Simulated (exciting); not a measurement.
The Mg K edge of atom 1 in MgF2, space group Pa-3, with 6 F at 1.95 Å (distorted octahedral, site symmetry -3), was computed at 2 levels: exchange and screened direct term (singlet BSE) and independent particles. Common settings: exciting, all-electron LAPW+lo, LDA, 3×3×3 shifted k points, 37 conduction bands, |G+q| up to 3 bohr⁻¹, full RPA screening with nempty = 68, Lorentzian half width 0.45 eV.

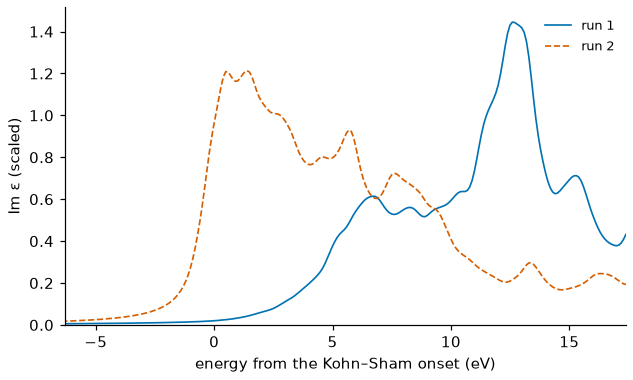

Energy from the Kohn–Sham onset, core level to the lowest empty state found on the meshes used; all runs on one relative scale.

**Question.** Which run is which, and why?

Run 1: independent particles; highest local maximum in the window at 12.6 eV. Run 2: exchange and screened direct term (singlet BSE); highest local maximum in the window at 1.4 eV. The attractive direct term pulls weight down: the curves pass 0.18 at 3.9 and -1.3 eV in the order of the runs. Fine structure above the first lines is partly noise of the 27-point mesh.

Wall times in the study that this comes from, which may hold more runs than are used here (exciting, LDA, LAPW, MgF2, 12 atoms, k-mesh 3×3×3), on shared hosts:

| run | empty bands | hardware | runs | wall time |
| --- | --- | --- | --- | --- |
| SCF | – | 2 MPI ranks of Arm Neoverse V2 | 2 | 1.7 to 1.9 min each |
| core-level BSE | 37 | 2 MPI ranks of Arm Neoverse V2 | 1 | 26 min |
| independent-particle core spectrum, from stored matrix elements | 37 | 2 threads of Arm Neoverse V2 | 1 | 1.5 s |

Each time is that of one step. Some steps read the files of earlier runs, which need not all be listed here.

[Hosts, paths, dates, database ids (printed as entryN), source tags and the programs' standing remarks are cut or masked in the printed files.]
